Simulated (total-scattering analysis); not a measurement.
# Bcc Fe on heating

432 atoms of bcc Fe were heated step by step at zero pressure. The method: classical molecular dynamics, 2NN MEAM potential (Wang, Kwon, Kim and Lee, npj Comput. Mater. 9, 60 (2023)). Each point is an average over 5.2 ps; the energy holds the mean potential energy and 3/2 kT of motion.

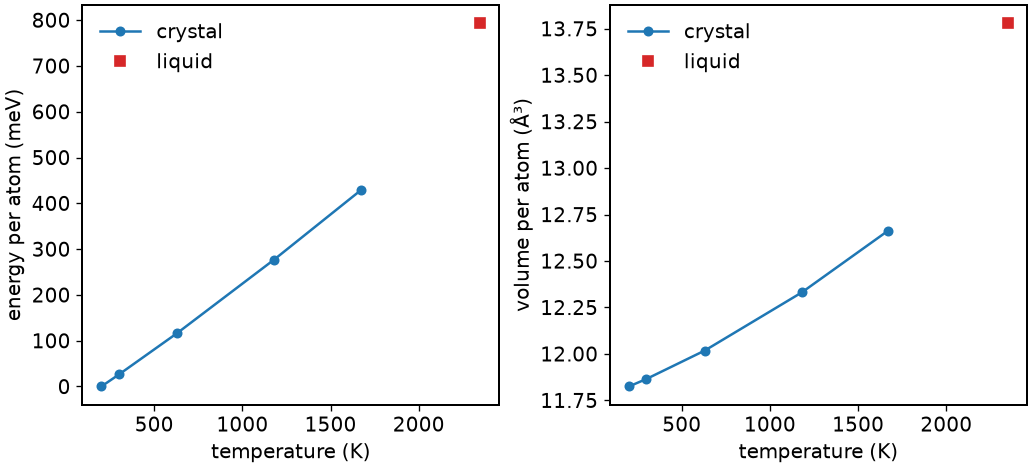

In the crystal the energy rises in a nearly straight line. Up to 630 K its slope is 3.15 k per atom (k is Boltzmann's constant). Classical mechanics gives 3 k for atoms on harmonic springs, half in motion and half in the springs: the rule of Dulong and Petit. The small difference comes from forces that aren't quite harmonic. Quantum effects, which this run leaves out, would lower it at low temperature. The volume per atom grows with it. A straight line up to 630 K means a linear expansion coefficient of 13 × 10⁻⁶ per K (a third of the relative slope of the volume). That is this potential's value, not a measured one. The crystal still holds at 1670 K, and the run at 2350 K is liquid. The melting point can't be read off from that: a small perfect crystal without a surface overheats, so it may even lie below 1670 K. Against the crystal's line, carried on to 2350 K, the liquid lies about 156 meV per atom higher and takes 5 % more room.

Measured cost: 4.3 min on 1 thread of Arm Neoverse V2, shared host (LAMMPS, dynamics of 29023 steps in all, Fe, 432 atoms).
